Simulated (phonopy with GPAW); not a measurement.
# BiPd: zone-centre modes as displacements

Sobolevskite (BiPd, space group P6₃/mmc, No. 194); a = 4.223 Å and c = 5.567 Å. The arrows show how the atoms move in two of the vibrations at the zone centre; half a period later all arrows turn round. Modes computed with LDA in GPAW and phonopy from the forces in 1 × 1 × 1 supercells with displaced atoms (10 × 10 × 6 k-points for the unit cell).

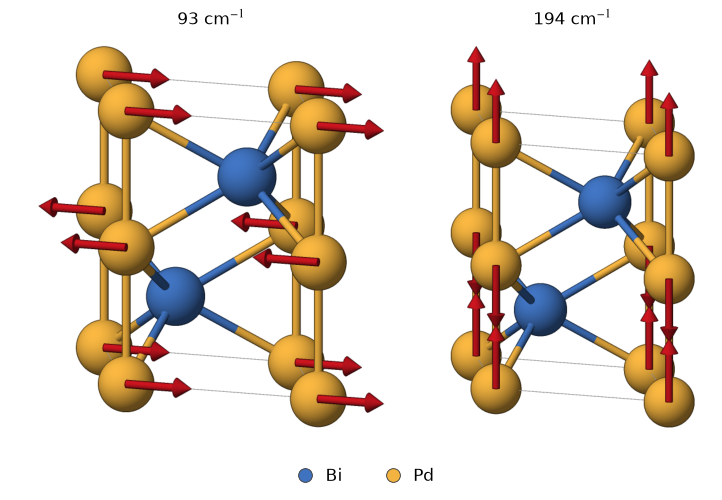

The mode at 93 cm⁻¹ is twofold, so the motion can also point elsewhere; in it the Bi atoms stay at rest and the Pd atoms move. The mode at 194 cm⁻¹: only Pd atoms move.

Measured cost: 4.1 min on 4 MPI ranks of Intel Xeon 6975P-C (Granite Rapids), shared host (GPAW, forces on displaced supercells, LDA, BiPd, 4 atoms, k-mesh 10×10×6, supercell 1×1×1).
